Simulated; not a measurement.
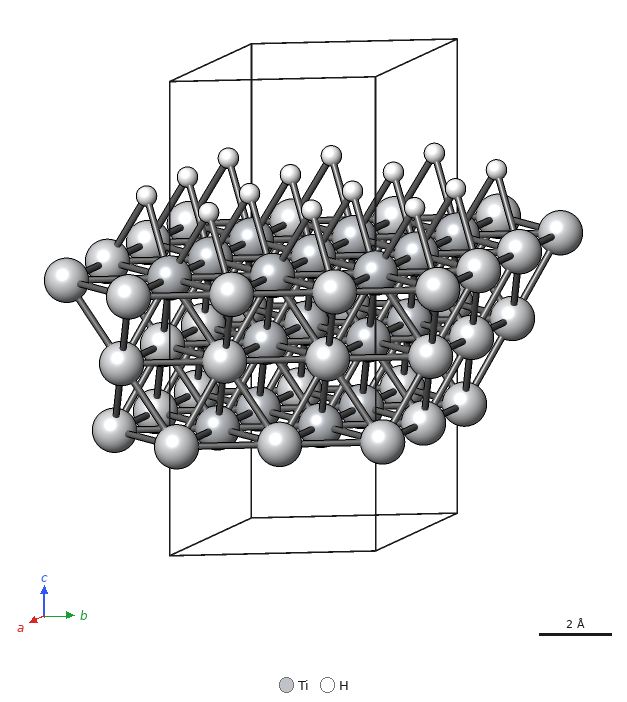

Figure 1. The input geometry (ball-and-stick view of the 2 × 2 repeat of the cell, with the vacuum cut short, seen slightly off an axis; neighbours outside the cell are drawn fainter).

**Run report: Ti3H, single-point calculation (part 1 of 3)**

The run: single-point calculation of Ti3H (slab, 4 atoms in the cell). Method and program: DFT PBE, scalar-relativistic, plane waves, PAW, PAW set soft_1, spin-polarised.

The structure derives from an entry of the Crystallography Open Database. Figures and captions count atoms from 1; the log counts them from 0 in places.

**What the program printed**
```
Engine: dft, aarch64-unknown-linux-gnu
Pseudopotentials: kind: paw
Pseudopotential: Ti, paw, valence charge 12, recommended cutoff 420 eV (normal), [file]
Pseudopotential: H, paw, valence charge 1, recommended cutoff 420 eV (normal), [file]
Functional definition: PBE
  parameter kappa = 0.804
  parameter beta = 0.06672455060314922
  exchange = pbe_x(kappa = kappa, mu = beta*pi^2/3)
  correlation = pbe_c(beta = beta)
Crystal: 4 atoms, lattice volume = 157.359 Å³
Basis set: ecut = 420 eV, 3047 PW (Γ), exchange–correlation on 40×40×288 points (8 copies of the dense FFT grid, shifted against one another)
Bands: 23, of which v1, the nominal top of the filled ones, is band 19 counted from 1 (18 counted from 0)
Symmetry: 2 space group operations
k-points: 25 of 81 (time reversal used)
Non-local potential: Ti, projectors of the file, l = 0: 3, l = 1: 2, l = 2: 3, l = 3: 1
Non-local potential: H, projectors of the file, l = 0: 2, l = 1: 1
PAW form: soft (Blöchl's): semilocal exchange-correlation on the pseudo side does not see the compensation charge
PAW one-centre angular grid: Ti, 590 points (default); XC on 64 Gauss nodes
PAW one-centre angular grid: H, 110 points (default); XC on 64 Gauss nodes
Initial density: superposition of atomic densities (neutral atoms: chi_scale 0, normalization atom)
Starting moments: Σ|m| = 1 μB on 1 of 4 sites
Initial wavefunctions: pseudopotential atomic-orbital guess
Functional: x = pbe(κ = 0.804, μ = 0.2195149727645171), c = pbe(β = 0.06672455060314922)
```

The PBE single point behind this (4 atoms in its input) took 4.2 min (wall time) on one thread of Arm Neoverse N1, with a peak memory of 0.59 GiB. Command: `dft run input.yaml --threads 1 --pin off --max-ram 3072MiB --backend cpu --events-out ev --progress --plain --runs-dir out`. The host was shared, and the program was a development build.
